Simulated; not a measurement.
# Where H_S puts its levels in the gap of CdS (F-43m)

Wanted: the transition levels of a hydrogen on a lattice site in CdS (F-43m), from a cell of 54 host atoms with 1 S taken out and 1 H put in.

Calculated with an electronic-structure code; place-levels on r2SCAN runs: charge-transition levels and formation energies with image-charge correction and potential alignment at the atomic sites; PAW set soft_1.

## Step 1: The starting structure

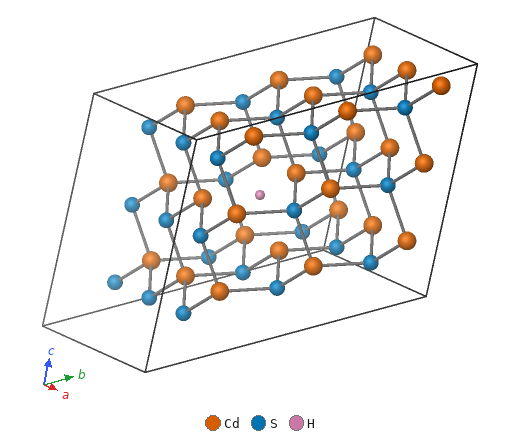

The cell as given, slightly off an axis (cadmium orange, sulfur blue, hydrogen pink).

The cell holds 54 atoms: 27 Cd, 26 S and 1 H. Its edges and angles: a = 12.471 Å, b = 12.471 Å, c = 12.471 Å, α = 60.0°, β = 60.0°, γ = 60.0°. It derives from CdS (space group F-43m). Nearest the centre at fractional (0.250, 0.583, 0.583): H10 at 0.00 Å, Cd35 at 2.55 Å, Cd29 at 2.55 Å, Cd17 at 2.55 Å, Cd33 at 2.55 Å, S12 at 4.16 Å, S16 at 4.16 Å, S26 at 4.16 Å.

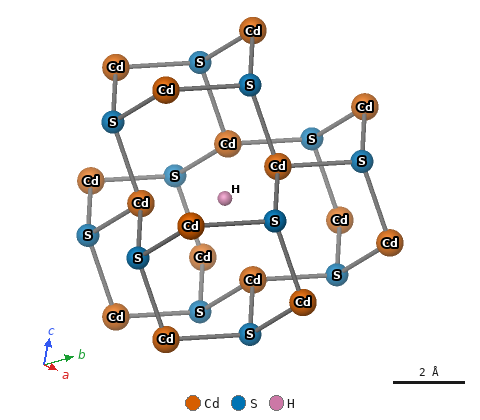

The atoms within 5 Å of the centre.

Structure file:

```xyz
54
Lattice="0.0000 8.8180 8.8180 8.8180 0.0000 8.8180 8.8180 8.8180 0.0000" Properties=species:S:1:pos:R:3 pbc="T T T"
Cd    0.0000    0.0000    0.0000
S     4.4090    4.4090    4.4090
Cd    2.9393    2.9393    0.0000
S     7.3484    7.3484    4.4090
Cd    5.8787    5.8787    0.0000
S    10.2877   10.2877    4.4090
Cd    2.9393    0.0000    2.9393
S     7.3484    4.4090    7.3484
Cd    5.8787    2.9393    2.9393
H    10.2877    7.3484    7.3484
Cd    8.8180    5.8787    2.9393
S    13.2270   10.2877    7.3484
Cd    5.8787    0.0000    5.8787
S    10.2877    4.4090   10.2877
Cd    8.8180    2.9393    5.8787
S    13.2270    7.3484   10.2877
Cd   11.7574    5.8787    5.8787
S    16.1664   10.2877   10.2877
Cd    0.0000    2.9393    2.9393
S     4.4090    7.3484    7.3484
Cd    2.9393    5.8787    2.9393
S     7.3484   10.2877    7.3484
Cd    5.8787    8.8180    2.9393
S    10.2877   13.2270    7.3484
Cd    2.9393    2.9393    5.8787
S     7.3484    7.3484   10.2877
Cd    5.8787    5.8787    5.8787
S    10.2877   10.2877   10.2877
Cd    8.8180    8.8180    5.8787
S    13.2270   13.2270   10.2877
Cd    5.8787    2.9393    8.8180
S    10.2877    7.3484   13.2270
Cd    8.8180    5.8787    8.8180
S    13.2270   10.2877   13.2270
Cd   11.7574    8.8180    8.8180
S    16.1664   13.2270   13.2270
Cd    0.0000    5.8787    5.8787
S     4.4090   10.2877   10.2877
Cd    2.9393    8.8180    5.8787
S     7.3484   13.2270   10.2877
Cd    5.8787   11.7574    5.8787
S    10.2877   16.1664   10.2877
Cd    2.9393    5.8787    8.8180
S     7.3484   10.2877   13.2270
Cd    5.8787    8.8180    8.8180
S    10.2877   13.2270   13.2270
Cd    8.8180   11.7574    8.8180
S    13.2270   16.1664   13.2270
Cd    5.8787    5.8787   11.7574
S    10.2877   10.2877   16.1664
Cd    8.8180    8.8180   11.7574
S    13.2270   13.2270   16.1664
Cd   11.7574   11.7574   11.7574
S    16.1664   16.1664   16.1664
```

The host's dielectric constants go in as inputs: 6.49 for the electrons alone, 10.34 with the ions, computed on the host (DFPT, PBEsol, on the r2SCAN cell), and a cell off the functional's own equilibrium shifts the ionic part.

The cell's shortest repeat is 12.5 Å.

## Step 2: What was run first

Levels follow from differences of total energies between charge states, each relaxed by itself.

Each atom starts 0.05 Å or so off its site in a random direction: a symmetric start keeps its symmetry, and would miss off-centre moves and Jahn–Teller distortions. Forces are taken at one point at (¼, ¼, ¼). The cell holds 1 electron more than the neutral one, with a uniform background that keeps it neutral on the whole.

The sampling was tested on the host first: at the k-points planned (1x1x1 shifted 0.25 0.25 0.25) its energy lies 0.033 eV an atom from the dense-mesh value, so the final energies take a denser sampling.

One state's input; the others differ in charge, spin, start and seed, and in occupations where the table says so.

The input, qm1.relax/input.yaml:

```yaml
crystal:
  lattice:
    - [0.0, 2.93934323, 2.93934323]
    - [2.93934323, 0.0, 2.93934323]
    - [2.93934323, 2.93934323, 0.0]
  atoms:
    - { symbol: Cd, position: [0.0, 0.0, 0.0] }
    - { symbol: S, position: [0.75, 0.75, 0.75] }
  supercell: [3, 3, 3]
  defects: [{ substitution: { at: 9, symbol: H } }]
total_charge: -1
basis:
  ecutwfc: 500
  xc_grid: 2
hamiltonian:
  xc: r2scan
  pseudopotentials: { kind: paw, paw: { folder: soft_1 } }
kpoints:
  mp_grid: { grid: [1, 1, 1], shift: [0.25, 0.25, 0.25] }
scf:
  occupations: { method: fixed }
  max_iter: 100
output:
  forces: true
  charged_corrections: { epsilon: 6.49, static_epsilon: 10.34 }
relax:
  f_tol: 0.02
  max_steps: 80
  random_displacement: { amplitude: 0.05, seed: 2812 }
checkpoint:
  write: "../qm1.relax.run"
  compress: false
  write_wavefunctions: true
  write_every: 100000
```

The run is started by

```console
dft run input.yaml --threads 32 --pin off --max-ram 56524MiB --backend cuda --events-out ev --progress --plain --runs-dir out --max-vram 78GiB
```

Defect states can disperse in a cell of this size, so the energy is taken again at a 2×2×2 shifted mesh, on the relaxed structure.

The run of this state that the levels use, under r2SCAN:

The input, qm1.point/input.yaml:

```yaml
crystal:
  checkpoint: "../qm1.relax.run"
  host: checkpoint
total_charge: -1
basis:
  ecutwfc: 500
  xc_grid: 2
hamiltonian:
  xc: r2scan
  pseudopotentials: { kind: paw, paw: { folder: soft_1 } }
kpoints:
  mp_grid: { grid: [2, 2, 2], shift: [0.5, 0.5, 0.5] }
scf:
  occupations: { method: fermi_dirac, width: 0.01 }
  max_iter: 100
output:
  forces: true
  eigenvalues: true
  charged_corrections:
    epsilon: 6.49
    static_epsilon: 10.34
    defect_position: [0.25, 0.583333, 0.583333]
  eigenstates: { localisation: true }
  populations: true
  band_densities: [{ bands: [v1, v1] }, { bands: [c1, c1] }]
  write_density: true
  write_potential: true
  volumetric_format: npy
  elf: true
checkpoint:
  read: "../qm1.relax.run"
  write: "../qm1.point.run"
  compress: false
  write_wavefunctions: false
  write_every: 100000
```

Relaxations under r2SCAN at one point at (¼, ¼, ¼); times on 1 × NVIDIA GB200 with 32 threads of Arm Neoverse V2, shared host:

```csv
charge,moment (μB),occupations,outcome,steps,largest displacement against the far atoms (Å),time
−1,0,fixed,converged,12,0.69,14 s
0,1,fixed,converged,11,0.67,19 s
+1,0,fixed,converged,12,0.66,11 s
+2,1,fixed,not converged,5,-,21 s
+2,1,fermi-dirac,converged,10,0.67,22 s
−1,2,fixed,converged,13,1.07,19 s
```

Single points under r2SCAN at a 2×2×2 shifted mesh; times on 1 × NVIDIA GB200 with 32 threads of Arm Neoverse V2, shared host:

```csv
charge,moment (μB),occupations,outcome,time
−1,0,fermi-dirac,converged,6.1 s
0,1,fermi-dirac,converged,13 s
+1,0,fermi-dirac,converged,5.9 s
+2,1,fermi-dirac,converged,11 s
−1,2,fermi-dirac,converged,13 s
```

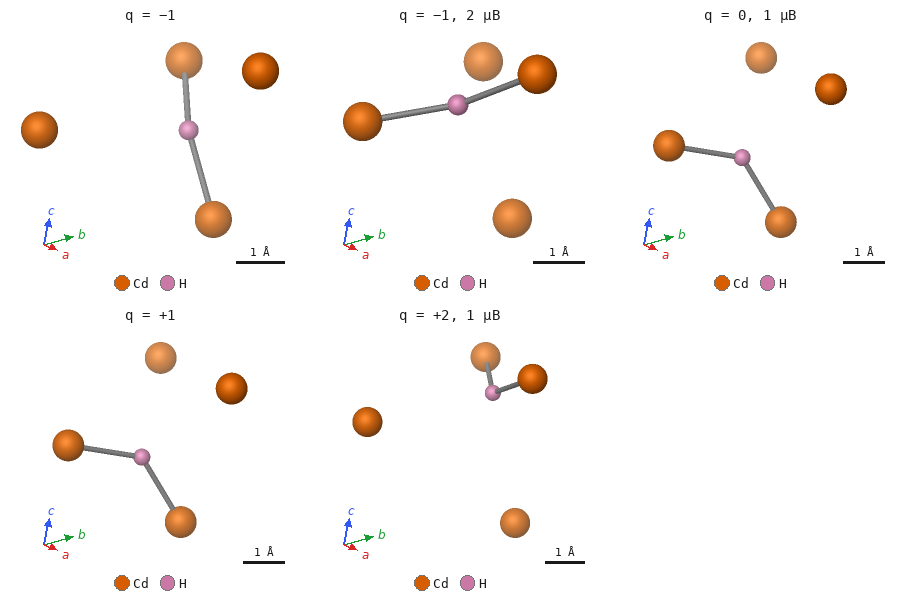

The structures near the centre after relaxation with r2SCAN, by charge. Bonds to atoms that aren't drawn are left out.

Distances (Å) from H10 to the nearest atoms after relaxation with r2SCAN:

```csv
charge,moment (μB),1.,2.,3.,4.,5.,6.
−1,0,Cd 1.95,Cd 1.95,Cd 3.42,Cd 3.56,S 3.65,S 3.65
−1,2,Cd 1.92,Cd 1.93,Cd 3.13,Cd 3.14,S 3.53,S 3.53
0,1,Cd 1.95,Cd 1.95,Cd 3.49,Cd 3.52,S 3.66,S 3.66
+1,0,Cd 1.96,Cd 1.96,Cd 3.50,Cd 3.52,S 3.67,S 3.67
+2,1,Cd 1.95,Cd 1.95,Cd 3.51,Cd 3.51,S 3.67,S 3.67
```

## Step 3: Placing the levels, r2SCAN

A charged cell interacts with its images and the background, and its potential has another zero than the host's. place-levels removes the first by a point-charge model, screened by the static dielectric constant since the ions have relaxed around the charge, and the second by comparing potentials at atoms far from the defect.

The host is a run of the defect-free crystal in the same cutoffs, grids and k-points, so that basis and sampling errors cancel in part in the differences. The host is run in a cell of 2 atoms on a matching mesh. Its band edges are searched through the zone by a band path, so the gap is smaller than, or equal to, that on the mesh. Chemical potentials are energies per atom of S (S12 rings, Pnnm, not the stable S8 form) and H (H2 molecule), run with the same functional and cutoff.

The input, levels.point.yaml:

```yaml
host:
  run: host.point.run
states: [qm1.point.run, q0_M1.point.run, qp1.point.run, qp2_M1.point.run, qm1_M2.point.run]
geometry_from:
  qm1.point.run: qm1.relax.run
  q0_M1.point.run: q0_M1.relax.run
  qp1.point.run: qp1.relax.run
  qp2_M1.point.run: qp2_M1.relax_smeared.run
  qm1_M2.point.run: qm1_M2.relax.run
  host.point.run: host.relax.run
chemical_potentials:
  S:
    energy: -905.804739
    dataset: "<sha256 of the dataset>"
  H:
    energy: -15.945394
    dataset: "<sha256 of the dataset>"
epsilon: 6.49
static_epsilon: 10.34
vertical:
  - { from: qm1.point.run, to: qm1.point_neutral.run }
  - { from: qp1.point.run, to: qp1.point_neutral.run }
  - { from: qp2_M1.point.run, to: qp2_M1.point_neutral.run }
  - { from: qm1_M2.point.run, to: qm1_M2.point_neutral.run }
```

The run is started by

```console
dft place-levels levels.point.yaml -- --threads 32 --pin off --max-ram 56524MiB --backend cuda --max-vram 78GiB
```

Numbers of over 12 decimals in the logs are rounded to 6 here.

What it wrote:

```text
[... repeated set-up lines and file paths are left out, and long positions are rounded to six places ...]
(+2/+1) 0.000 eV above the valence edge (-0.452 eV without the band-filling correction), 1.537 eV under the conduction edge
(+1/0) 1.551 eV above the valence edge (+2.195 eV without the band-filling correction), in the conduction band
(0/-1) 2.075 eV above the valence edge (+2.417 eV without the band-filling correction), in the conduction band
formation energy of charge +2: +1.693 eV with the Fermi level at the valence edge
formation energy of charge +1: +1.693 eV with the Fermi level at the valence edge
formation energy of charge 0: +3.244 eV with the Fermi level at the valence edge
formation energy of charge -1: +5.319 eV with the Fermi level at the valence edge
vertical -1 to 0: no energy, since no alignment is typed
  the change from vertical[0].from (qm1.point.run) to vertical[0].to (qm1.point_neutral.run): by its potential at epsilon 6.49 it stands at 0.328 0.543 0.661, with an rms radius of about 5.5 Å (3.3 3.1 3.3 Å across the planes of the cell's vectors); [...]
vertical +1 to 0: no energy, since no alignment is typed
  the change from vertical[1].from (qp1.point.run) to vertical[1].to (qp1.point_neutral.run): by its potential at epsilon 6.49 it stands at 0.218 0.636 0.636, with an rms radius of about 5.1 Å (2.7 3.1 3.1 Å across the planes of the cell's vectors); [...]
vertical +2 to 0: no energy, since no alignment is typed
  the change from vertical[2].from (qp2_M1.point.run) to vertical[2].to (qp2_M1.point_neutral.run): by its potential at epsilon 6.49 it stands at 0.615 0.575 0.575, with an rms radius of about 7.1 Å (4.2 4.0 4.0 Å across the planes of the cell's vectors); [...]
vertical -1 to 0: no energy, since no alignment is typed
  the change from vertical[3].from (qm1_M2.point.run) to vertical[3].to (qm1_M2.point_neutral.run): by its potential at epsilon 6.49 it stands at 0.269 0.586 0.602, with an rms radius of about 4.7 Å (2.7 2.8 2.7 Å across the planes of the cell's vectors); [...]
  edges by r2scan, gap 1.537 eV; the host is sampled to repeats of 24.94 Å
  the defect's cells are sampled to repeats of 24.94 Å, like sampling
  charge +2: -246863.7242 eV with its correction of +0.212 eV, at epsilon 10.34, aligned at sites: -0.2561 eV, mean over 19 atomic sites at or beyond 6.24 Å from the host's site at [0.2501, 0.5834, 0.5834] by the defect at [0.2500, 0.5833, 0.5833], with [...]
  states[3] (qp2_M1.point.run): levels filled in part (TS 0.005 eV): its energy is of no whole electron's
  charge +1: -246857.8570 eV with its correction of +0.028 eV, at epsilon 10.34, aligned at sites: -0.1529 eV, mean over 19 atomic sites at or beyond 6.24 Å from the host's site at [0.2501, 0.5834, 0.5834] by the defect at [0.2500, 0.5833, 0.5833], with [...]
  charge 0: +0.000 eV for its dipole among its images, +0.000 omitted
[...]
of vertical[0].from (qm1.point.run): it parts from the run at its places by a charge that spreads by about 3.3 Å along one vector (1.8 Å or more is wide), by its potential at epsilon 6.49, taken for that of held ions (one typed too small widens it), where [...]
  of vertical[0].to (qm1.point_neutral.run): its moments are held at its close (magnetization.spin_locking), by a field of 0.273 eV a Bohr magneton, and its energy and levels are of the state that this holds: a run that lets them go can end lower; [...]
  of vertical[1].from (qp1.point.run): it parts from the run at its places by a charge that spreads by about 3.1 Å along one vector (1.8 Å or more is wide), by its potential at epsilon 6.49, taken for that of held ions (one typed too small widens it), where [...]
  of vertical[1].to (qp1.point_neutral.run): its moments are held at its close (magnetization.spin_locking), by a field of 0.277 eV a Bohr magneton, and its energy and levels are of the state that this holds: a run that lets them go can end lower; [...]
  vertical[2].from (qp2_M1.point.run): levels filled in part (TS 0.005 eV): its energy is of no whole electron's
  of vertical[2].from (qp2_M1.point.run): its moments are held at its close (magnetization.spin_locking), by a field of 0.039 eV a Bohr magneton, and
```

Elapsed: 0.46 s, on 32 threads of Arm Neoverse V2, shared host.

Under r2SCAN the gap is 1.54 eV, (+2/+1) 0.00 (with band filling), (+1/0) 1.55 (outside the gap) (with band filling), (0/−1) 2.07 (outside the gap) (with band filling) eV.

Levels between the charges placed, in eV above the valence top:

```csv
,gap (eV),(+2/+1),(+1/0),(0/−1)
r2SCAN,1.54,0.00,1.55,2.07
```

Corrections by state:

```csv
charge,moment (μB),image terms and alignment (eV),band filling (eV),ε used,"over the lowest of its charge, as the program ranks them, band filling apart (eV)"
+2,1.0,0.212,-0.452,10.34,0.000
+1,0.0,0.028,-,10.34,0.000
0,1.0,0.000,-0.643,-,0.000
−1,2.0,0.260,-0.986,10.34,0.000
−1,0.0,0.224,-,10.34,0.060
```

The charged structures listed were also run neutral, and place-levels reads from each pair, by the potential or the spins, how wide the charge is by which they differ; that can be the carrier of either run.

```csv
charge,rms radius (Å),spread where it is widest against the cell (Å),wide from (Å),reading
+2,7.1,4.22,1.76,wide
+1,5.1,3.06,1.76,wide
−1,4.7,2.76,1.76,wide
```

The neutral runs of these pairs need not share the spin of the lowest neutral state, and very wide values only mean spread over the cell.

From the program's caveats on the states, each cut to its opening words:

- charge +2 (1 μB): it parts from the run at its places by a charge that spreads by about 4.2 Å along one vector (1.8 Å or more is wide), by its potential at epsilon 6.49, taken [...]
- charge +2 (1 μB): a band-filling correction moves a carrier to the host's band edge, which changes its energy by -0.452 eV
- charge +2 (1 μB): its moments are held at its close (magnetization.spin_locking), by a field of 0.039 eV a Bohr magneton, and its energy and levels are of the state that this [...]
- charge +2 (1 μB), 0 (1 μB), −1 (2 μB): flagged: stability check not made
- charge +1: it parts from the run at its places by a charge that spreads by about 3.1 Å along one vector (1.8 Å or more is wide), by its potential at epsilon 6.49, taken [...]
- charge +1: its alignment with the host at atomic sites is doubtful: the mean over the far sites moves by -0.0807 eV from their farther parts to their nearer, more than [...]
- charge 0 (1 μB): a band-filling correction moves a carrier to the host's band edge, which changes its energy by -0.643 eV
- charge 0 (1 μB): its moments are held at its close (magnetization.spin_locking), by a field of 0.276 eV a Bohr magneton, and its energy and levels are of the state that this [...]
- charge −1 (2 μB): how wide its charge is, is not read beside other atoms or cores, and a band state would take no correction
- charge −1 (2 μB): a band-filling correction moves a carrier to the host's band edge, which changes its energy by -0.986 eV
- charge −1 (2 μB): the host's ions (past the first shell or, of a walk that freed a part, those that it held) aren't shown at rest: they stand up to 0.271 Å off their sites, 1.45 [...]
- charge −1 (2 μB): its moments are held at its close (magnetization.spin_locking), by a field of 0.425 eV a Bohr magneton, and its energy and levels are of the state that this [...]
- charge −1: it parts from the run at its places by a charge that spreads by about 3.3 Å along one vector (1.8 Å or more is wide), by its potential at epsilon 6.49, taken [...]
- charge −1: the host's ions (past the first shell or, of a walk that freed a part, those that it held) aren't shown at rest: they stand up to 0.184 Å off their sites, 1.00 [...]

The host's formation energy from the elements is -0.806 eV per atom; it sets how far the chemical potentials can move.

Limit set by the element alone; other compounds of these elements are not counted. Chemical potentials from the elements' reference states: Cd 0.00 eV, S -1.61 eV, H 0.00 eV. Formation energy by charge state (Cd-rich; gap 1.54 eV):

```csv
charge,at valence top (eV),at conduction bottom (eV),correction included (eV)
+2,0.08,3.16,-0.24
+1,0.08,1.62,0.03
0,1.63,1.63,-0.64
−1,3.71,2.17,-0.73
```

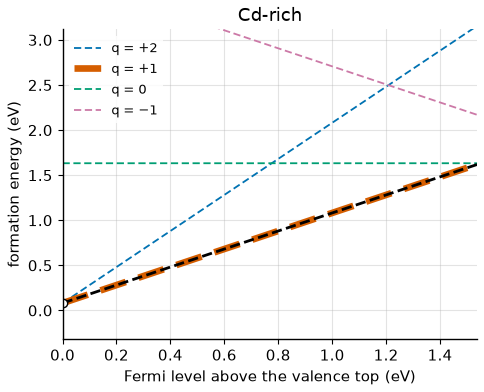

Formation energy against Fermi level; the thick line follows the lowest charge state and circles mark the transition levels.

[end of part 1 of 2]

[Logs are printed without paths, hosts, clocks, repeated set-up lines and the standing remarks that a program may print on its own settings, such as how far it seeks lower states.]

[Hosts, paths, dates, database ids (printed as entryN), source tags and the programs' standing remarks are cut or masked in the printed files.]

[Where a table of states has a column of steps, it counts the stored structures, which are thinned; the runs took as many ionic steps or more.]

[A defect's name tells the site on which it was built; relaxed atoms can leave that site.]

[For some hosts the program warned that the k-mesh of the response run may be too coarse for force constants and the static dielectric constant; such warnings are not shown here.]
